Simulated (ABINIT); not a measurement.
# Quasiparticle gap of SnSe2 (P-3m1) in ABINIT, part 2 of 3

Wanted: ground state, empty states, screening and self-energy for SnSe2 (P-3m1).

ABINIT 10.8.3; PBE and many-body steps on it, plane waves. Known limits of the many-body steps: not at the basis limit; no spin-orbit coupling; coarse k mesh.

So far. Step 2 (Ground state): The gap is indirect, with the least direct gap 0.28 eV higher.

**3. Bands along the symmetry lines**

Level of this step: DFT, PBE, plane waves, norm-conserving pseudopotentials (ABINIT).

The cheap functional maps the bands first; the places of the edges decide which points the dearer methods must see.

run.abi

```
acell 3*1.0 Angstrom
rprim 
  3.810999999987 0.000000000003 0.000000000000
  -1.905499999996 3.300422813810 0.000000000000
  0.000000000000 0.000000000000 6.136000000000
ntypat 2
znucl 50 34
natom 3
typat 1 2 2
xred 
  0.000000000000 0.000000000000 0.000000000000
  0.333333333333 0.666666666667 0.249000000000
  0.666666666667 0.333333333333 0.751000000000
pp_dirpath "pseudos"
pseudos "Sn.upf, Se.upf"
ecut 48
iscf -2
irdden 1
kptopt 0
nkpt 75
kpt 
  0.00000000 0.00000000 0.00000000
  0.06250000 0.00000000 0.00000000
  0.12500000 0.00000000 0.00000000
  0.18750000 0.00000000 0.00000000
  0.25000000 0.00000000 0.00000000
  0.31250000 0.00000000 0.00000000
  0.37500000 0.00000000 0.00000000
  0.43750000 0.00000000 0.00000000
  0.50000000 0.00000000 0.00000000
  0.47916667 0.04166667 0.00000000
  0.45833333 0.08333333 0.00000000
  0.43750000 0.12500000 0.00000000
  0.41666666 0.16666666 0.00000000
  0.39583333 0.20833333 0.00000000
  0.37500000 0.25000000 0.00000000
  0.35416666 0.29166666 0.00000000
  0.33333333 0.33333333 0.00000000
  0.29166666 0.29166666 0.00000000
  0.25000000 0.25000000 0.00000000
  0.20833333 0.20833333 0.00000000
  0.16666666 0.16666666 0.00000000
  0.12500000 0.12500000 0.00000000
  0.08333333 0.08333333 0.00000000
  0.04166667 0.04166667 0.00000000
  0.00000000 0.00000000 0.00000000
  0.00000000 0.00000000 0.06250000
  0.00000000 0.00000000 0.12500000
  0.00000000 0.00000000 0.18750000
  0.00000000 0.00000000 0.25000000
  0.00000000 0.00000000 0.31250000
  0.00000000 0.00000000 0.37500000
  0.00000000 0.00000000 0.43750000
  0.00000000 0.00000000 0.50000000
  0.06250000 0.00000000 0.50000000
  0.12500000 0.00000000 0.50000000
  0.18750000 0.00000000 0.50000000
  0.25000000 0.00000000 0.50000000
  0.31250000 0.00000000 0.50000000
  0.37500000 0.00000000 0.50000000
  0.43750000 0.00000000 0.50000000
  0.50000000 0.00000000 0.50000000
  0.47916667 0.04166667 0.50000000
  0.45833333 0.08333333 0.50000000
  0.43750000 0.12500000 0.50000000
  0.41666666 0.16666666 0.50000000
  0.39583333 0.20833333 0.50000000
  0.37500000 0.25000000 0.50000000
  0.35416666 0.29166666 0.50000000
  0.33333333 0.33333333 0.50000000
  0.29166666 0.29166666 0.50000000
  0.25000000 0.25000000 0.50000000
  0.20833333 0.20833333 0.50000000
  0.16666666 0.16666666 0.50000000
  0.12500000 0.12500000 0.50000000
  0.08333333 0.08333333 0.50000000
  0.04166667 0.04166667 0.50000000
  0.00000000 0.00000000 0.50000000
  0.50000000 0.00000000 0.50000000
  0.50000000 0.00000000 0.43750000
  0.50000000 0.00000000 0.37500000
  0.50000000 0.00000000 0.31250000
  0.50000000 0.00000000 0.25000000
  0.50000000 0.00000000 0.18750000
  0.50000000 0.00000000 0.12500000
  0.50000000 0.00000000 0.06250000
  0.50000000 -0.00000000 0.00000000
  0.33333333 0.33333333 0.50000000
  0.33333333 0.33333333 0.43750000
  0.33333333 0.33333333 0.37500000
  0.33333333 0.33333333 0.31250000
  0.33333333 0.33333333 0.25000000
  0.33333333 0.33333333 0.18750000
  0.33333333 0.33333333 0.12500000
  0.33333333 0.33333333 0.06250000
  0.33333333 0.33333333 0.00000000
istwfk *1
nband 42
nbdbuf 2
tolwfr 1e-08
nstep 40
prtwf 0
prtvol 0
indata_prefix "in"
outdata_prefix "out"
tmpdata_prefix "tmp"
```

Command:

```sh
OMP_NUM_THREADS=1 mpirun -n 8 abinit run.abi > log
```

Numbers of over 12 decimals in the logs are rounded to 6 here.

The program printed:

```text
.Version 10.8.3 of ABINIT. v10.8.2 released Aug 2026.

 Symmetries : space group P-3 m 1 (#164); Bravais hP (primitive hexag.)
[... echo of the input left out ...]
== DATASET  1 ==================================================================
-   mpi_nproc: 8, omp_nthreads: 1 (-1 if OMP is not activated)

--- !DatasetInfo
iteration_state: {dtset: 1, }
dimensions: {natom: 3, nkpt: 75, mband: 42, nsppol: 1, nspinor: 1, nspden: 1, mpw: 8310, }
cutoff_energies: {ecut:  48.0, pawecutdg:  -1.0, }
electrons: {nelect:   7.00000000E+01, charge:   0.00000000E+00, occopt:   1.00000000E+00, tsmear:   1.00000000E-02, }

 Real(R)+Recip(G) space primitive vectors, cartesian coordinates (Bohr,Bohr^-1):
 R(1)=  7.2017463  0.0000000  0.0000000  G(1)=  0.1388552  0.0801681  0.0000000
 R(2)= -3.6008731  6.2368952  0.0000000  G(2)=  0.0000000  0.1603362  0.0000000
 R(3)=  0.0000000  0.0000000 11.5953595  G(3)=  0.0000000  0.0000000  0.0862414
 Unit cell volume ucvol=  5.2082339E+02 bohr^3
 Angles (23,13,12)=  9.00000000E+01  9.00000000E+01  1.20000000E+02 degrees

 getcut: wavevector=  0.0000  0.0000  0.0000  ngfft=  48  48  75
         ecut(hartree)=     48.000   => boxcut(ratio)=   2.04626

--- Pseudopotential description ------------------------------------------------
- Sn Generated using ONCVPSP code by D. R. Hamann
- 50.00000  22.00000  171031                  znucl, zion, pspdat
12 -101130 2 -1 1628                          pspcod,pspxc,lmax,lloc,mmax
     nproj     2     2     2
  pspatm : epsatm=   27.31087254
         --- l  ekb(1:nproj) -->
             0    9.701792   -0.671203
             1    4.046855   -0.266328
             2   -2.346641   -0.600143
 pspatm: atomic psp has been read  and splines computed

- Se Generated using ONCVPSP code by D. R. Hamann
- 34.00000  24.00000  171031                  znucl, zion, pspdat
12 -101130 2 -1 1214                          pspcod,pspxc,lmax,lloc,mmax
     nproj     2     2     2
  pspatm : epsatm=   25.39064422
         --- l  ekb(1:nproj) -->
[...]
pspatm: atomic psp has been read  and splines computed

--------------------------------------------------------------------------------

================================================================================
 prteigrs : about to open file out_EIG
 Non-SCF case, kpt    1 (  0.00000  0.00000  0.00000), residuals and eigenvalues=
  8.42E-09  7.52E-09  4.48E-09  4.46E-09  7.81E-09  7.15E-09  1.95E-09  1.25E-09
  8.45E-09  1.50E-09  5.36E-09  1.55E-09  4.79E-09  3.70E-09  2.81E-09  4.57E-09
  1.19E-09  2.05E-09  8.40E-09  1.96E-09  2.15E-09  3.70E-09  1.58E-09  3.04E-09
[...]
6.59E-09  4.23E-06
 -7.4056E+00 -7.4056E+00 -5.1819E+00 -5.1819E+00 -5.1819E+00 -5.1819E+00
 -5.1802E+00 -5.1802E+00 -4.5436E+00 -2.9186E+00 -2.9186E+00 -2.9185E+00
 -1.5138E+00 -1.5138E+00 -1.5138E+00 -1.5138E+00 -1.5122E+00 -1.5122E+00
[...]
Non-SCF case, kpt    3 (  0.12500  0.00000  0.00000), residuals and eigenvalues=
[...]
2.28E-06  1.06E-04
[...]
Non-SCF case, kpt   74 (  0.33333  0.33333  0.06250), residuals and eigenvalues=
[...]
Non-SCF case, kpt   75 (  0.33333  0.33333  0.00000), residuals and eigenvalues=
[...]
7.1113E-02  7.1113E-02  8.4342E-02  1.5133E-01  1.5133E-01  2.5982E-01
  4.5238E-01  4.5238E-01  4.7301E-01  4.8056E-01  5.1716E-01  5.1716E-01

--- !ResultsGS
iteration_state: {dtset: 1, }
comment   : Summary of ground state results
lattice_vectors:
- [  7.2017463,   0.0000000,   0.0000000, ]
- [ -3.6008731,   6.2368952,   0.0000000, ]
- [  0.0000000,   0.0000000,  11.5953595, ]
lattice_lengths: [   7.20175,    7.20175,   11.59536, ]
lattice_angles: [ 90.000,  90.000, 120.000, ] # degrees, (23, 13, 12)
lattice_volume:   5.2082339E+02
convergence: {deltae:  0.000E+00, res2:  0.000E+00, residm:  9.986E-09, diffor:  0.000E+00, }
etotal    :  -8.98128066E+02
entropy   :   0.00000000E+00
fermie    :   2.07145501E-01
cartesian_stress_tensor: null
pressure_GPa: null
xred      :
- [  0.0000E+00,   0.0000E+00,   0.0000E+00, Sn]
- [  3.3333E-01,   6.6667E-01,   2.4900E-01, Se]
- [  6.6667E-01,   3.3333E-01,   7.5100E-01, Se]
cartesian_forces: null
force_length_stats: {min: null, max: null, mean: null, }

 Integrated electronic density in atomic spheres:
 ------------------------------------------------
 Atom  Sphere_radius  Integrated_density
[...]
================================================================================

 ----iterations are completed or convergence reached----

 Mean square residual over all n,k,spin=   45.089E-10; max=  99.857E-10
 reduced coordinates (array xred) for    3 atoms
[...]
0.333333333333      0.666666666667      0.249000000000
       0.666666666667      0.333333333333      0.751000000000

 cartesian coordinates (angstrom) at end:
    1      0.000000     0.000000     0.000000
    2     -1.67e-12     2.200282     1.527864
    3      1.905500     1.100141     4.608136
 length scales=  1.889726125908  1.889726125908  1.889726125908 bohr
              =  1.000000000000  1.000000000000  1.000000000000 angstroms
 prteigrs : about to open file out_EIG
 Eigenvalues (hartree) for nkpt=  75  k points:
 kpt#   1, nband= 42, wtk=  1.00000, kpt=  0.0000  0.0000  0.0000 (reduced coord)
[...]
kpt#   2, nband= 42, wtk=  1.00000, kpt=  0.0625  0.0000  0.0000 (reduced coord)
[...]
kpt#   3, nband= 42, wtk=  1.00000, kpt=  0.1250  0.0000  0.0000 (reduced coord)
[...]
kpt#  74, nband= 42, wtk=  1.00000, kpt=  0.3333  0.3333  0.0625 (reduced coord)
[...]
0.51886    0.51886
 kpt#  75, nband= 42, wtk=  1.00000, kpt=  0.3333  0.3333  0.0000 (reduced coord)
[...]
-0.57313   -0.57313   -0.57257   -0.22895   -0.22895   -0.06791    0.07111    0.07111
   0.08434    0.15133    0.15133    0.25982    0.45238    0.45238    0.47301    0.48056
   0.51716    0.51716

== END DATASET(S) ==============================================================
================================================================================

 -outvars: echo values of variables after computation  --------
            nband          42
             nkpt          75
          spgroup         164
 [... the other variables as echoed above ...]

 Calculation completed.
```

It took 69 s on 8 MPI ranks of Arm Neoverse V1, shared host; peak memory 0.99 GiB.

Numbers from this step:

```
gap                        : 0.7238 eV
k of the valence top       : 0.0833, 0.0833, 0
k of the conduction bottom : 0.5, 0, 0.3125
least direct gap           : 1.100 eV
```

The gap is 0.724 eV, −0.095 eV from the run before at this level.

Electronic bands along the path, in eV, zero at the top of the highest filled band:

```csv
point,band 32,band 33,band 34,band 35,band 36,band 37,band 38,band 39
Γ,-0.73,-0.43,-0.43,-0.05,1.05,2.92,4.61,4.61
M,-2.95,-2.72,-1.24,-0.35,1.12,3.77,5.41,5.45
K,-3.75,-3.39,-1.56,-1.56,1.39,6.63,6.63,7.19
Γ,-0.73,-0.43,-0.43,-0.05,1.05,2.92,4.61,4.61
A,-0.82,-0.82,-0.28,-0.28,2.41,2.89,4.34,4.34
L,-2.55,-2.03,-0.88,-0.74,0.83,4.24,4.82,5.80
H,-4.25,-3.76,-0.41,-0.41,2.51,4.71,4.71,6.21
A,-0.82,-0.82,-0.28,-0.28,2.41,2.89,4.34,4.34
jump to L,-2.55,-2.03,-0.88,-0.74,0.83,4.24,4.82,5.80
M,-2.95,-2.72,-1.24,-0.35,1.12,3.77,5.41,5.45
jump to H,-4.25,-3.76,-0.41,-0.41,2.51,4.71,4.71,6.21
K,-3.75,-3.39,-1.56,-1.56,1.39,6.63,6.63,7.19
```

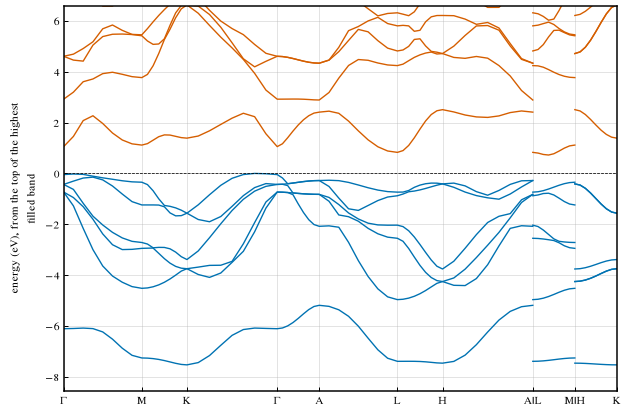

Electronic bands along the path; lines of filled and empty bands in two colours.

**4. Empty states on the mesh, 3×3×2 mesh, 136 bands**

The sums over transitions need many empty states on a uniform mesh; this step solves for them.

run.abi

```
acell 3*1.0 Angstrom
rprim 
  3.810999999987 0.000000000003 0.000000000000
  -1.905499999996 3.300422813810 0.000000000000
  0.000000000000 0.000000000000 6.136000000000
ntypat 2
znucl 50 34
natom 3
typat 1 2 2
xred 
  0.000000000000 0.000000000000 0.000000000000
  0.333333333333 0.666666666667 0.249000000000
  0.666666666667 0.333333333333 0.751000000000
pp_dirpath "pseudos"
pseudos "Sn.upf, Se.upf"
ecut 48
ngkpt 3 3 2
nshiftk 1
shiftk 0 0 0
kptopt 1
chksymbreak 0
iscf -2
irdden 1
istwfk *1
nband 136
nbdbuf 12
tolwfr 1e-09
nstep 60
prtvol 0
indata_prefix "in"
outdata_prefix "out"
tmpdata_prefix "tmp"
```

The program printed:

```text
.Version 10.8.3 of ABINIT. v10.8.2 released Aug 2026.

 Symmetries : space group P-3 m 1 (#164); Bravais hP (primitive hexag.)
[... echo of the input left out ...]
== DATASET  1 ==================================================================
-   mpi_nproc: 8, omp_nthreads: 1 (-1 if OMP is not activated)
-    --> not optimal distribution: autoparal keyword recommended in input file <--

--- !DatasetInfo
iteration_state: {dtset: 1, }
dimensions: {natom: 3, nkpt: 6, mband: 136, nsppol: 1, nspinor: 1, nspden: 1, mpw: 8305, }
cutoff_energies: {ecut:  48.0, pawecutdg:  -1.0, }
electrons: {nelect:   7.00000000E+01, charge:   0.00000000E+00, occopt:   1.00000000E+00, tsmear:   1.00000000E-02, }

 Real(R)+Recip(G) space primitive vectors, cartesian coordinates (Bohr,Bohr^-1):
 R(1)=  7.2017463  0.0000000  0.0000000  G(1)=  0.1388552  0.0801681  0.0000000
 R(2)= -3.6008731  6.2368952  0.0000000  G(2)=  0.0000000  0.1603362  0.0000000
 R(3)=  0.0000000  0.0000000 11.5953595  G(3)=  0.0000000  0.0000000  0.0862414
 Unit cell volume ucvol=  5.2082339E+02 bohr^3
 Angles (23,13,12)=  9.00000000E+01  9.00000000E+01  1.20000000E+02 degrees

 getcut: wavevector=  0.0000  0.0000  0.0000  ngfft=  48  48  75
         ecut(hartree)=     48.000   => boxcut(ratio)=   2.04626

--- Pseudopotential description ------------------------------------------------
- Sn Generated using ONCVPSP code by D. R. Hamann
- 50.00000  22.00000  171031                  znucl, zion, pspdat
12 -101130 2 -1 1628                          pspcod,pspxc,lmax,lloc,mmax
     nproj     2     2     2
  pspatm : epsatm=   27.31087254
         --- l  ekb(1:nproj) -->
             0    9.701792   -0.671203
             1    4.046855   -0.266328
             2   -2.346641   -0.600143
 pspatm: atomic psp has been read  and splines computed

- Se Generated using ONCVPSP code by D. R. Hamann
- 34.00000  24.00000  171031                  znucl, zion, pspdat
12 -101130 2 -1 1214                          pspcod,pspxc,lmax,lloc,mmax
     nproj     2     2     2
  pspatm : epsatm=   25.39064422
         --- l  ekb(1:nproj) -->
[...]
pspatm: atomic psp has been read  and splines computed

--------------------------------------------------------------------------------

================================================================================
 prteigrs : about to open file out_EIG
 Non-SCF case, kpt    1 (  0.00000  0.00000  0.00000), residuals and eigenvalues=
  2.98E-10  8.53E-10  1.81E-10  1.62E-10  1.70E-10  1.42E-10  1.49E-10  1.18E-10
  5.58E-10  7.05E-10  8.43E-10  3.23E-10  1.56E-10  1.53E-10  2.02E-10  1.23E-10
  1.83E-10  1.12E-10  1.49E-10  2.28E-10  1.31E-10  1.34E-10  2.58E-10  3.24E-10
[...]
-7.4056E+00 -7.4056E+00 -5.1819E+00 -5.1819E+00 -5.1819E+00 -5.1819E+00
 -5.1802E+00 -5.1802E+00 -4.5436E+00 -2.9186E+00 -2.9186E+00 -2.9185E+00
 -1.5138E+00 -1.5138E+00 -1.5138E+00 -1.5138E+00 -1.5122E+00 -1.5122E+00
[...]
2.1706E+00  2.1850E+00  2.2165E+00  2.2165E+00  2.2645E+00  2.2932E+00
  2.2932E+00  2.3420E+00  2.4077E+00  2.4078E+00  2.4136E+00  2.4264E+00
  2.4447E+00  2.4454E+00  2.4663E+00  2.4751E+00
 prteigrs : prtvol=0 or 1, do not print more k-points.

--- !ResultsGS
iteration_state: {dtset: 1, }
comment   : Summary of ground state results
lattice_vectors:
- [  7.2017463,   0.0000000,   0.0000000, ]
- [ -3.6008731,   6.2368952,   0.0000000, ]
- [  0.0000000,   0.0000000,  11.5953595, ]
lattice_lengths: [   7.20175,    7.20175,   11.59536, ]
lattice_angles: [ 90.000,  90.000, 120.000, ] # degrees, (23, 13, 12)
lattice_volume:   5.2082339E+02
convergence: {deltae:  0.000E+00, res2:  0.000E+00, residm:  9.913E-10, diffor:  0.000E+00, }
etotal    :  -8.98128066E+02
entropy   :   0.00000000E+00
fermie    :   2.07145501E-01
cartesian_stress_tensor: null
pressure_GPa: null
xred      :
- [  0.0000E+00,   0.0000E+00,   0.0000E+00, Sn]
- [  3.3333E-01,   6.6667E-01,   2.4900E-01, Se]
- [  6.6667E-01,   3.3333E-01,   7.5100E-01, Se]
cartesian_forces: null
force_length_stats: {min: null, max: null, mean: null, }

 Integrated electronic density in atomic spheres:
 ------------------------------------------------
 Atom  Sphere_radius  Integrated_density
[...]
================================================================================

 ----iterations are completed or convergence reached----

 Mean square residual over all n,k,spin=   40.438E-11; max=  99.131E-11
 reduced coordinates (array xred) for    3 atoms
[...]
0.333333333333      0.666666666667      0.249000000000
       0.666666666667      0.333333333333      0.751000000000

 cartesian coordinates (angstrom) at end:
    1      0.000000     0.000000     0.000000
    2     -1.67e-12     2.200282     1.527864
    3      1.905500     1.100141     4.608136
 length scales=  1.889726125908  1.889726125908  1.889726125908 bohr
              =  1.000000000000  1.000000000000  1.000000000000 angstroms
 prteigrs : about to open file out_EIG
 Eigenvalues (hartree) for nkpt=   6  k points:
 kpt#   1, nband=136, wtk=  0.05556, kpt=  0.0000  0.0000  0.0000 (reduced coord)
[...]
2.17060    2.18499    2.21652    2.21652    2.26448    2.29320    2.29320    2.34204
   2.40768    2.40775    2.41363    2.42639    2.44471    2.44539    2.46631    2.47513
 prteigrs : prtvol=0 or 1, do not print more k-points.

== END DATASET(S) ==============================================================
================================================================================

 -outvars: echo values of variables after computation  --------
            nband         136
             nkpt           6
          spgroup         164
 [... the other variables as echoed above ...]

 Calculation completed.
```

Elapsed: 37 s, on 8 MPI ranks; peak memory 0.76 GiB.

This step gave:

```
gap                                                           : 1.100 eV
k of the valence top                                          : 0, 0, 0
k of the conduction bottom                                    : 0, 0, 0
least direct gap                                              : 1.100 eV
k points computed                                             : 6
lowest point of the top converged band, above the valence top : 54.6777 eV
```

On this mesh the gap is 1.100 eV. The earlier step found 0.819 eV, so this mesh misses an edge.

[end of part 2 of 3]

[Paths, hosts, dates, memory and timing lines, banners, echoed tables and standing remarks are left out of the program output.]

[Logs are printed without paths, hosts, clocks, repeated set-up lines and the standing remarks that a program may print on its own settings, such as how far it seeks lower states.]

[Runs of the session that timed out or met a known fault of the program may be left out.]

[Hosts, paths, dates, database ids (printed as entryN), source tags and the programs' standing remarks are cut or masked in the printed files.]

[G0W0 gaps are taken among the corrected bands and points alone; a level outside them can change the order at an edge.]

[Where the unnamed code stands beside ABINIT at settings called matched, ABINIT's density can come from a denser mesh and the files from another edition; pairs whose starting gaps differed by over 0.03 eV were left out, so agreement reads better than it is.]
